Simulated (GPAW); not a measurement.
# The band structure of ZrSeS

ZrSeS in the trigonal space group P3m1, with a = 3.750 Å and c = 6.235 Å. The bands below were taken from an LDA calculation by GPAW (a plane-wave cutoff of 450 eV). Dots are the computed points. Zero is the top of the valence band.

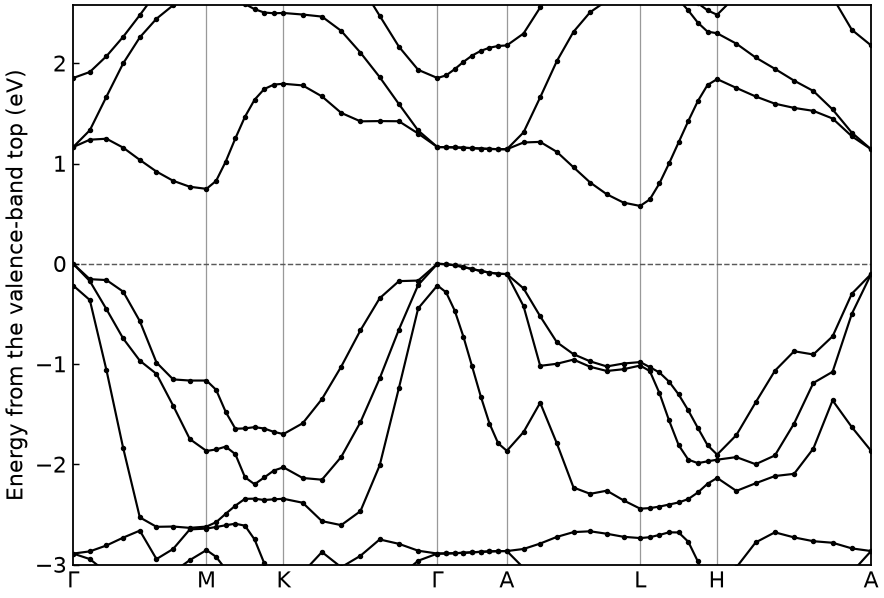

On the lines shown, the highest filled state is at Γ, the lowest empty one at L. The gap between them is 0.58 eV and indirect; the smallest vertical gap is 1.16 eV, at Γ. Gaps from LDA tend to fall short of measured ones, often by a third or more. Spin–orbit coupling isn't included. Whether ZrSeS takes this structure at room conditions isn't tested here.

Wall times in the study that this comes from, which may hold more runs than are used here (GPAW, LDA, ZrSeS, 3 atoms, cutoff 450 eV), all on 4 MPI ranks of Arm Neoverse V2, shared host:

| run | k-mesh | wall time |
| --- | --- | --- |
| SCF | 6×6×4 | 4.9 s |
| bands | – | 8.2 s |

Each time is that of one step. Some steps read the files of earlier runs, which need not all be listed here.
